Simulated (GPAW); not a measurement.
# Core-hole calculation of the B K edge in YB2 (P6/mmm), part 2 of 3

What does one-electron theory with a core hole give for the B K edge of YB2 (P6/mmm)?

GPAW 26.7.0; X-ray absorption from dipole matrix elements to empty bands, plane-wave PAW LDA.

So far. Step 2 (Ground state of the crystal): The mesh shows no gap, so the system is treated as a metal and the core electron is put at the Fermi level (neutral cell). Step 3 (Spectrum without a core hole, B atom 2): Main maxima below 24 eV (height): 0.4 eV (0.28), 3.0 eV (0.60) and 11.7 eV (1.88). A K edge sees empty p states on the absorber.

### Step 5. Spectrum with XCH, B atom 2

The holes are 5.7 Å apart. In GPAW the data set carries the hole's charge, so charge=0 means a charged cell and charge=-1 a neutral one. The excited electron is kept in the cell, where it fills the lowest empty states and screens the hole. After the field has converged, empty bands are computed with the density fixed and the dipole matrix elements are summed.

Contents of xas.py:

```python
import numpy as np
from ase import Atoms
from ase.parallel import parprint, paropen
from gpaw import GPAW, PW, FermiDirac, Mixer, MixerDif, setup_paths
from gpaw.test import gen
setup_paths.insert(0, '.')
gen('B', name='fch1s', xcname='LDA', corehole=(1, 0, 1), write_xml=True)
from gpaw.mpi import world
world.barrier()

atoms = Atoms('Y6B12',
    cell=[[-4.9563, 2.86152114, 0],
     [-4.9563, -2.86152114, 0],
     [0, 0, 7.693]],
    scaled_positions=[[0, 0, 0],
     [0.33333333, 0.33333333, 0],
     [0, 0, 0.5],
     [0.66666667, 0.66666667, 0],
     [0.33333333, 0.33333333, 0.5],
     [0.66666667, 0.66666667, 0.5],
     [0, 0.66666667, 0.25],
     [0.33333333, 0, 0.25],
     [0, 0.66666667, 0.75],
     [0.66666667, 0.33333333, 0.25],
     [0.33333333, 0, 0.75],
     [0.66666667, 0.33333333, 0.75],
     [0.33333333, 0.66666667, 0.25],
     [0.66666667, 0, 0.25],
     [0.33333333, 0.66666667, 0.75],
     [0, 0.33333333, 0.25],
     [0.66666667, 0, 0.75],
     [0, 0.33333333, 0.75]],
    pbc=True)
atoms.calc = calc = GPAW(legacy_gpaw=True, mode=PW(430, force_complex_dtype=True), xc='LDA', setups={6: 'fch1s'},
    kpts={'size': (5, 5, 3), 'gamma': True}, occupations=FermiDirac(0.1),
    charge=-1, mixer=Mixer(0.1, 5, 50), maxiter=150,
    convergence={'density': 0.0001, 'eigenstates': 1e-6}, txt='scf.txt')
energy = atoms.get_potential_energy() + calc.get_reference_energy()
ef = calc.get_fermi_level()
out = dict(energy=energy, fermi=ef, forces=atoms.get_forces().tolist())
parprint(f'all-electron energy {energy:.4f} eV, Fermi level {ef:.4f} eV')
ev = np.array([[calc.get_eigenvalues(k, s) for k in range(len(calc.get_ibz_k_points()))] for s in range(calc.get_number_of_spins())])
out['homo'], out['lumo'], out['counts'] = ev[ev < ef].max(), ev[ev > ef].min(), sorted(set((ev < ef).sum((0, 2)).tolist()))
out['filled'] = (ev[:, 0] < ef).sum(1).tolist()

from ase.units import Ha
from gpaw.xas import dipole_matrix_elements
nb = int(calc.get_number_of_electrons() / 2) + 163
top, nb = nb, nb + 8 + nb // 12
nscf = calc.fixed_density(kpts={'size': (6, 6, 4), 'gamma': True}, nbands=nb,
    convergence={'bands': top, 'eigenstates': 5e-3}, maxiter=60, txt='nscf.txt')
cell = atoms.cell.array
ops = [cell.T @ U.T @ np.linalg.inv(cell.T) for U in nscf.wfs.kd.symmetry.op_scc]
E = np.arange(-6, 34, 0.1)
fwhm = np.interp(E, [4, 25], [0.9, 3.5])
Y, X, zero, highest = 0, 0, 1e9, 1e9
for spin in range(nscf.get_number_of_spins()):
    wfs = nscf.wfs
    mine = wfs.bd.get_slice()  # this rank's bands
    A = dipole_matrix_elements(wfs.setups[6])
    eps = np.zeros((wfs.kd.nibzkpts, nb))
    d = np.zeros((3, A.shape[1], wfs.kd.nibzkpts, nb), complex)
    for kpt in wfs.kpt_u:
        if kpt.s == spin and 6 in kpt.P_ani:
            eps[kpt.k, mine] = kpt.eps_n * Ha
            d[:, :, kpt.k, mine] = (kpt.weight * wfs.nspins / 2) ** 0.5 * np.inner(A, kpt.P_ani[6])
    world.sum(eps)
    world.sum(d)
    T = np.einsum('amkn,bmkn->abkn', d, d.conj()).real
    T = sum(np.einsum('ai,ijkn,bj->abkn', R, T, R) for R in ops) / len(ops)
    empty = eps > ef
    zero, highest = min(zero, eps[empty].min()), min(highest, eps[:, top - 1].min())
    lines = [(eps, T, empty)] if spin == 0 else lines + [(eps, T, empty)]
for eps, T, empty in lines:
    f = np.einsum('aakn->akn', T).reshape(3, -1)
    x = eps.ravel() - zero
    w = np.interp(x, E, fwhm) / 2.35482
    g = np.exp(-0.5 * ((E[:, None] - x) / w) ** 2) / (w * (2 * np.pi) ** 0.5)
    Y = Y + (f * empty.ravel()) @ g.T
    X = X + (f * ~empty.ravel()) @ g.T
out.update(E=E.round(2).tolist(), xas=Y.tolist(), xes=X.tolist(), zero=zero, valid=highest - zero, nk=len(eps), nb=nb)
for i in range(0, len(E), 10):
    parprint(f'{E[i]:7.2f}', *(f'{v:10.3e}' for v in Y[:, i]))
import json
with paropen('out.json', 'w') as f:
    json.dump(out, f)
```

The run is started by

```bash
> OMP_NUM_THREADS=1 mpirun -n 4 gpaw python xas.py
```

Numbers of over 12 decimals in the logs are rounded to 6 here.

The program printed:

```text
Input parameters:
  charge: -1
  convergence: {density: 0.0001,
                eigenstates: 1e-06}
  kpts: {gamma: True,
         size: (5, 5, 3)}
  maxiter: 150
  mixer: {backend: pulay,
          beta: 0.1,
          method: separate,
          nmaxold: 5,
          weight: 50}
  mode: {ecut: 430.0,
         force_complex_dtype: True,
         name: pw}
  occupations: {fixmagmom: False,
                name: fermi-dirac,
                width: 0.1}
  setups: {6: fch1s}

Initialize ...

[... PAW data sets ...]

Reference energy: -559673.836040  # eV

Spin-paired calculation

[... convergence settings ...]
Symmetries present (total): 1
  [... symmetry matrices ...]

75 k-points: 5 x 5 x 3 Monkhorst-Pack grid
38 k-points in the irreducible part of the Brillouin zone
       k-points in crystal coordinates                weights
   0:     0.00000000    0.00000000    0.00000000          1/75
   1:     0.00000000    0.00000000    0.33333333          2/75
   2:     0.00000000    0.20000000   -0.33333333          2/75
   3:     0.00000000    0.20000000    0.00000000          2/75
   4:     0.00000000    0.20000000    0.33333333          2/75
   5:     0.00000000    0.40000000   -0.33333333          2/75
   6:     0.00000000    0.40000000    0.00000000          2/75
   7:     0.00000000    0.40000000    0.33333333          2/75
   8:     0.20000000   -0.40000000   -0.33333333          2/75
   9:     0.20000000   -0.40000000    0.00000000          2/75
          ...
  37:     0.40000000    0.40000000    0.33333333          2/75

Wave functions: Plane wave expansion
  Cutoff energy: 430.000 eV
  Number of coefficients (min, max): 4395, 4448
  Pulay-stress correction: 0.000000 eV/Ang^3 (de/decut=0.000000)
  Using FFTW library
  Wavefunction extrapolation:
    Improved wavefunction reuse through dual PAW basis

Occupation numbers: Fermi-Dirac:
  width: 0.1000  # eV

Eigensolver
   Davidson(niter=2)

Densities:
  Coarse grid: 28*28*40 grid
  Fine grid: 56*56*80 grid
  Total Charge: 0.000000

Density mixing:
  Method: separate
  Backend: pulay
  Linear mixing parameter: 0.1
  old densities: 5
  Width of damping distribution: 1.1
  Damping of long wavelength oscillations: 50

[... Hamiltonian set-up ...]
Number of atoms: 18
Number of atomic orbitals: 126
Number of bands in calculation: 66
Number of valence electrons: 103
Bands to converge: occupied

... initialized

Initializing position-dependent things.

Density initialized from atomic densities
Creating initial wave functions:
  66 bands from LCAO basis set

             B    B  B

            B  B    B
        Y        Y       Y
                  B
             B       B
            B       B
               B
        Y        Y       Y

Atomic positions and initial magnetic moments

Positions:
   0 Y      0.000000    0.000000    0.000000    ( 0.0000,  0.0000,  0.0000)
   1 Y     -3.304200    0.000000    0.000000    ( 0.0000,  0.0000,  0.0000)
   2 Y      0.000000    0.000000    3.846500    ( 0.0000,  0.0000,  0.0000)
   3 Y     -6.608400   -0.000000    0.000000    ( 0.0000,  0.0000,  0.0000)
   4 Y     -3.304200    0.000000    3.846500    ( 0.0000,  0.0000,  0.0000)
   5 Y     -6.608400   -0.000000    3.846500    ( 0.0000,  0.0000,  0.0000)
   6 B     -3.304200   -1.907681    1.923250    ( 0.0000,  0.0000,  0.0000)
[...]
15 B     -1.652100   -0.953840    1.923250    ( 0.0000,  0.0000,  0.0000)
  16 B     -3.304200    1.907681    5.769750    ( 0.0000,  0.0000,  0.0000)
  17 B     -1.652100   -0.953840    5.769750    ( 0.0000,  0.0000,  0.0000)

Unit cell:
           periodic     x           y           z      points  spacing
  1. axis:    yes   -4.956300    2.861521    0.000000    28     0.1770
  2. axis:    yes   -4.956300   -2.861521    0.000000    28     0.1770
  3. axis:    yes    0.000000    0.000000    7.693000    40     0.1923

  Lengths:   5.723042   5.723042   7.693000
  Angles:   90.000000  90.000000  60.000000

Effective grid spacing dv^(1/3) = 0.1909

iter:   1  -162.746197
iter:   2  -152.959350   -0.85  -0.97
iter:   3  -148.011392   -0.74  -1.10
iter:   4  -147.097734   -0.85  -1.31
iter:   5  -147.109642   -1.30  -1.53
iter:   6  -147.160643   -1.69  -1.73
iter:   7  -147.110735c  -2.80  -2.10
iter:   8  -147.110077c  -2.81  -2.29
iter:   9  -147.107420c  -4.09  -2.63
iter:  10  -147.106342c  -4.09  -2.77
iter:  11  -147.105940c  -4.28  -3.01
iter:  12  -147.105833c  -5.39  -3.42
iter:  13  -147.105816c  -5.13  -3.55
iter:  14  -147.105844c  -5.78  -3.83
iter:  15  -147.105825c  -6.59c -3.95
iter:  16  -147.105830c  -7.12c -4.12c

Converged after 16 iterations.

Dipole moment: (-0.075209, -0.043422, -0.097713) |e|*Ang

Energy contributions relative to reference atoms: (reference = -559673.836040)

Kinetic:        +80.148438
Potential:      -72.723466
External:        +0.000000
XC:            -152.976360
Entropy (-ST):   -0.176780
Local:           -1.466053
SIC:             +0.000000
--------------------------
Free energy:   -147.194220
Extrapolated:  -147.105830

Showing only first 2 kpts
 Kpt  Band  Eigenvalues  Occupancy
  0    49      8.12263    1.99926
  0    50      8.20441    1.99833
  0    51      8.93178    0.90819
  0    52      8.93179    0.90817

  1    49      8.10624    1.99938
  1    50      8.70455    1.77950
  1    51      8.70455    1.77949
[...]
Fermi level: 8.91337

No gap
No difference between direct/indirect transitions

Forces in eV/Ang:
  0 Y     0.24303    0.14031   -0.07358
  1 Y     0.00000   -0.28063   -0.07358
  2 Y     0.24303    0.14031    0.07358
  3 Y    -0.24303    0.14031   -0.07358
  4 Y     0.00000   -0.28063    0.07358
  5 Y    -0.24303    0.14031    0.07358
  6 B    -0.00004   -0.00004   -0.00000
[...]
15 B    -0.50215   -0.28992   -0.00000
 16 B    -0.00000    0.04035    0.00000
 17 B    -0.03494   -0.02017    0.00000
Scalar-relativistic atomic LDA calculation for B (Boron, Z=5)
Core hole in 1s state (1s occupation: 1.0)
300 radial gridpoints.
|------------------------------------------------|
|------------------------------------------------|
[... the atom generator's iteration count ...]

Energy contributions:
-------------------------
Kinetic:      +16.693400
XC:            -2.260601
Potential:    -31.255183
-------------------------
Total:        -16.822384

state      eigenvalue         ekin         rmax
-----------------------------------------------
1s^1.0 :    -8.526766    11.791826        0.204
2s^2.0 :    -0.864526     1.675176        1.279
2p^1.0 :    -0.653666     1.551222        1.105
-----------------------------------------------
(units: Bohr and Hartree)

Generating PAW setup
Kinetic energy of the core from tauc = 11.795725
Cutoffs:
rc(s)=1.200
rc(p)=1.200
rc(d)=1.200
rc(vbar)=1.080
rc(comp)=1.200
rc(nct)=1.200

Kinetic energy of the core states: 11.791826
Charge: 1.0
Core electrons: 1.0
Valence electrons: 3.0
Pseudo-core charge: 0.037612
Shape function alpha=6.944
Pseudo-electron charge 3.041132
state    eigenvalue         norm
--------------------------------
2s(2) :    -0.864526     1.030522
*s    :     0.135474
2p(1) :    -0.653666     0.942475
*p    :     0.346334
*d    :     0.000000
--------------------------------

Diagonalizing with gridspacing h=0.050

state   all-electron     PAW
-------------------------------
2s:      -0.864526    -0.865247
2p:      -0.653666    -0.654690
*d:                   -0.075592
*f:                   -0.015154
-------------------------------
all-electron energy -559820.9419 eV, Fermi level 8.9134 eV
[...]
31.00  2.228e-04  2.228e-04  3.171e-04
  32.00  2.259e-04  2.259e-04  3.141e-04
  33.00  2.469e-04  2.469e-04  2.876e-04
```

The job ended after 5.8 min (4 MPI ranks of Intel Xeon Platinum 8375C at 2.90GHz (Ice Lake), shared host; peak memory 0.92 GiB).

The B K spectrum, B atom 2, excited-electron core hole (neutral cell) (energy from the lowest empty level; intensity scaled to a mean of 1 over the first 20 eV; polarised curves are means over the symmetry-equivalent atoms):

| E (eV) | isotropic | ε ⊥ c | ε ∥ c |
| --- | --- | --- | --- |
| -2.0 | 0.00 | 0.00 | 0.00 |
| -0.5 | 0.03 | 0.02 | 0.06 |
| 1.0 | 0.22 | 0.13 | 0.39 |
| 2.5 | 0.98 | 0.69 | 1.56 |
| 4.0 | 0.98 | 1.12 | 0.70 |
| 5.5 | 1.69 | 1.55 | 1.98 |
| 7.0 | 2.08 | 1.96 | 2.33 |
| 8.5 | 1.68 | 1.88 | 1.28 |
| 10.0 | 1.68 | 2.14 | 0.75 |
| 11.5 | 1.17 | 1.35 | 0.80 |
| 13.0 | 0.87 | 1.07 | 0.47 |
| 14.5 | 0.67 | 0.83 | 0.35 |
| 16.0 | 0.53 | 0.55 | 0.47 |
| 17.5 | 0.38 | 0.30 | 0.56 |
| 19.0 | 0.37 | 0.23 | 0.65 |
| 20.5 | 0.48 | 0.34 | 0.74 |
| 22.0 | 0.68 | 0.57 | 0.90 |
| 23.5 | 0.76 | 0.69 | 0.91 |
| 25.0 | 0.64 | 0.60 | 0.73 |
| 26.5 | 0.48 | 0.46 | 0.50 |
| 28.0 | 0.44 | 0.46 | 0.41 |
| 29.5 | 0.49 | 0.48 | 0.51 |
| 31.0 | 0.50 | 0.44 | 0.63 |

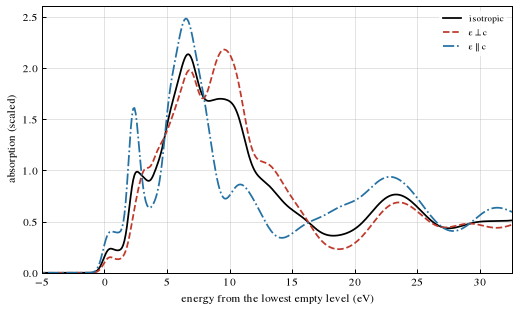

The B K edge, B atom 2, excited-electron core hole (neutral cell): main maxima at 2.6, 6.7 and 23.3 eV.

Main maxima below 24 eV (height): 2.6 eV (0.99), 6.7 eV (2.14) and 23.3 eV (0.76). 

The total-energy difference is 189.91 eV. One term is added: -5.56 eV, since the hole is spin-paired here and a spin-polarised one costs that much less in the free atom (computed apart). The photon energy is then 184.35 eV. The functional leaves an error in such absolute values: in the free atom LDA prices this hole 2.2 eV below PBE (computed apart), and PBE is itself good to a few eV.

### Step 6. Spectrum with FCH, B atom 2

The holes are 5.7 Å apart. In GPAW the data set carries the hole's charge, so charge=0 means a charged cell and charge=-1 a neutral one. The excited electron is left out and a uniform background balances the charge. After the field has converged, empty bands are computed with the density fixed and the dipole matrix elements are summed.

Changed against the first core-hole run: core hole to FCH.

xas.py: that of step 5 with these lines changed.

```diff
@@ -35,3 +35,3 @@
     kpts={'size': (5, 5, 3), 'gamma': True}, occupations=FermiDirac(0.1),
-    charge=-1, mixer=Mixer(0.1, 5, 50), maxiter=150,
+    charge=0, mixer=Mixer(0.1, 5, 50), maxiter=150,
     convergence={'density': 0.0001, 'eigenstates': 1e-6}, txt='scf.txt')
```

The program printed:

```text
Input parameters:
  convergence: {density: 0.0001,
                eigenstates: 1e-06}
  kpts: {gamma: True,
         size: (5, 5, 3)}
  maxiter: 150
  mixer: {backend: pulay,
          beta: 0.1,
          method: separate,
          nmaxold: 5,
          weight: 50}
  mode: {ecut: 430.0,
         force_complex_dtype: True,
         name: pw}
  occupations: {fixmagmom: False,
                name: fermi-dirac,
[...]
*p    :     0.346334
*d    :     0.000000
--------------------------------

Diagonalizing with gridspacing h=0.050

state   all-electron     PAW
-------------------------------
2s:      -0.864526    -0.865247
2p:      -0.653666    -0.654690
*d:                   -0.075592
*f:                   -0.015154
-------------------------------
all-electron energy -559829.7672 eV, Fermi level 8.7891 eV
[...]
32.00  2.229e-04  2.229e-04  3.176e-04
  33.00  2.416e-04  2.416e-04  2.935e-04
[key lines of the parts left out:]
Converged after 16 iterations.
Dipole moment: (-0.072349, -0.041771, -0.088904) |e|*Ang
Free energy:   -156.041540
Fermi level: 8.78907
```

Run time: 5.8 min. Hardware: 4 MPI ranks; peak memory 0.92 GiB; 23 min of CPU time.

| E (eV) | first run | this run |
| --- | --- | --- |
| -2.0 | 0.00 | 0.00 |
| -1.0 | 0.00 | 0.00 |
| 0.0 | 0.16 | 0.15 |
| 1.0 | 0.22 | 0.23 |
| 2.0 | 0.65 | 0.48 |
| 3.0 | 0.95 | 0.97 |
| 4.0 | 0.98 | 0.93 |
| 5.0 | 1.44 | 1.33 |
| 6.0 | 1.93 | 1.84 |
| 7.0 | 2.08 | 2.12 |
| 8.0 | 1.70 | 1.74 |
| 9.0 | 1.70 | 1.69 |
| 10.0 | 1.68 | 1.69 |
| 11.0 | 1.40 | 1.49 |
| 12.0 | 1.00 | 1.05 |
| 13.0 | 0.87 | 0.89 |
| 14.0 | 0.73 | 0.76 |
| 15.0 | 0.62 | 0.64 |
| 16.0 | 0.53 | 0.55 |
| 17.0 | 0.42 | 0.44 |
| 18.0 | 0.37 | 0.37 |
| 19.0 | 0.37 | 0.37 |
| 20.0 | 0.43 | 0.41 |
| 21.0 | 0.54 | 0.51 |
| 22.0 | 0.68 | 0.65 |
| 23.0 | 0.76 | 0.75 |
| 24.0 | 0.74 | 0.75 |
| 25.0 | 0.64 | 0.67 |
| 26.0 | 0.52 | 0.55 |
| 27.0 | 0.45 | 0.46 |
| 28.0 | 0.44 | 0.44 |
| 29.0 | 0.47 | 0.47 |
| 30.0 | 0.50 | 0.50 |
| 31.0 | 0.50 | 0.50 |
| 32.0 | 0.51 | 0.51 |

Against the first run the r.m.s. difference is 4 %. The highest intensity below 16 eV goes from 6.7 eV (2.14) to 6.9 eV (2.13).

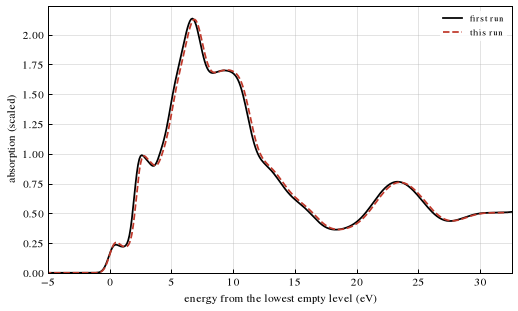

The effect of the change (core hole to FCH).

The photon energy of the zero moves by -0.04 eV.

### Step 7. Spectrum with HCH, B atom 2

The holes are 5.7 Å apart. The data set carries half a charge, which charge=0 leaves uncompensated but for the background. Half a hole is Slater's transition state, a compromise that weakens the attraction. After the field has converged, empty bands are computed with the density fixed and the dipole matrix elements are summed.

Changed against the first core-hole run: core hole from full to half.

xas.py: that of step 6 with these lines changed.

```diff
@@ -6,3 +6,3 @@
 setup_paths.insert(0, '.')
-gen('B', name='fch1s', xcname='LDA', corehole=(1, 0, 1), write_xml=True)
+gen('B', name='hch1s', xcname='LDA', corehole=(1, 0, 0.5), write_xml=True)
 from gpaw.mpi import world
@@ -33,3 +33,3 @@
     pbc=True)
-atoms.calc = calc = GPAW(legacy_gpaw=True, mode=PW(430, force_complex_dtype=True), xc='LDA', setups={6: 'fch1s'},
+atoms.calc = calc = GPAW(legacy_gpaw=True, mode=PW(430, force_complex_dtype=True), xc='LDA', setups={6: 'hch1s'},
     kpts={'size': (5, 5, 3), 'gamma': True}, occupations=FermiDirac(0.1),
```

The program printed:

```text
Input parameters:
  convergence: {density: 0.0001,
                eigenstates: 1e-06}
  kpts: {gamma: True,
         size: (5, 5, 3)}
  maxiter: 150
  mixer: {backend: pulay,
          beta: 0.1,
          method: separate,
          nmaxold: 5,
          weight: 50}
  mode: {ecut: 430.0,
         force_complex_dtype: True,
         name: pw}
  occupations: {fixmagmom: False,
                name: fermi-dirac,
[...]
*p    :     0.638306
*d    :     0.000000
--------------------------------

Diagonalizing with gridspacing h=0.050

state   all-electron     PAW
-------------------------------
2s:      -0.580670    -0.581233
2p:      -0.361694    -0.362357
*d:                   -0.006777
*f:                    0.031495
-------------------------------
all-electron energy -559925.1482 eV, Fermi level 8.7743 eV
[...]
32.00  2.413e-04  2.413e-04  3.751e-04
  33.00  2.566e-04  2.566e-04  3.568e-04
[key lines of the parts left out:]
Converged after 16 iterations.
Dipole moment: (-0.031114, -0.017964, -0.038208) |e|*Ang
Free energy:   -142.310962
Fermi level: 8.77434
```

Run time: 5.7 min. Hardware: 4 MPI ranks; peak memory 0.93 GiB.

| E (eV) | first run | this run |
| --- | --- | --- |
| -2.0 | 0.00 | 0.00 |
| -1.0 | 0.00 | 0.00 |
| 0.0 | 0.16 | 0.16 |
| 1.0 | 0.22 | 0.20 |
| 2.0 | 0.65 | 0.31 |
| 3.0 | 0.95 | 0.74 |
| 4.0 | 0.98 | 0.68 |
| 5.0 | 1.44 | 0.86 |
| 6.0 | 1.93 | 1.19 |
| 7.0 | 2.08 | 1.73 |
| 8.0 | 1.70 | 1.69 |
| 9.0 | 1.70 | 1.60 |
| 10.0 | 1.68 | 1.73 |
| 11.0 | 1.40 | 1.87 |
| 12.0 | 1.00 | 1.54 |
| 13.0 | 0.87 | 1.22 |
| 14.0 | 0.73 | 1.07 |
| 15.0 | 0.62 | 0.93 |
| 16.0 | 0.53 | 0.76 |
| 17.0 | 0.42 | 0.58 |
| 18.0 | 0.37 | 0.45 |
| 19.0 | 0.37 | 0.41 |
| 20.0 | 0.43 | 0.42 |
| 21.0 | 0.54 | 0.50 |
| 22.0 | 0.68 | 0.64 |
| 23.0 | 0.76 | 0.76 |
| 24.0 | 0.74 | 0.81 |
| 25.0 | 0.64 | 0.76 |
| 26.0 | 0.52 | 0.65 |
| 27.0 | 0.45 | 0.54 |
| 28.0 | 0.44 | 0.50 |
| 29.0 | 0.47 | 0.52 |
| 30.0 | 0.50 | 0.54 |
| 31.0 | 0.50 | 0.54 |
| 32.0 | 0.51 | 0.53 |

The scaled spectrum changes by 28 % r.m.s. A shift of +1.2 eV leaves 16 %. Another feature, at 10.8 eV (1.88), becomes the highest below 16 eV; the one at 6.7 eV (2.14) is now at 7.4 eV (1.81).

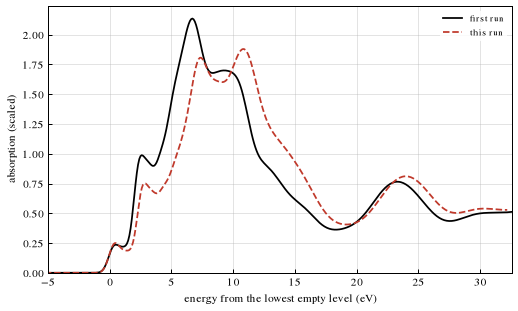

The effect of the change (core hole from full to half).

(Continued in part 3 of 3.)

[Banner, clock and machine lines of the logs are left out without a mark of their own.]

[Logs are printed without paths, hosts, clocks, repeated set-up lines and the standing remarks that a program may print on its own settings, such as how far it seeks lower states.]

[Hosts, paths, dates, database ids (printed as entryN), source tags and the programs' standing remarks are cut or masked in the printed files.]

[Lists of maxima count a maximum above −3 eV only where it reaches 4 % of the highest in the window and stands out from its surroundings by 2 % of it (1.5 % where it reaches 55 %); shoulders and weaker maxima are passed over, and of the rest the first, up to two pre-edge ones and the few strongest are named.]
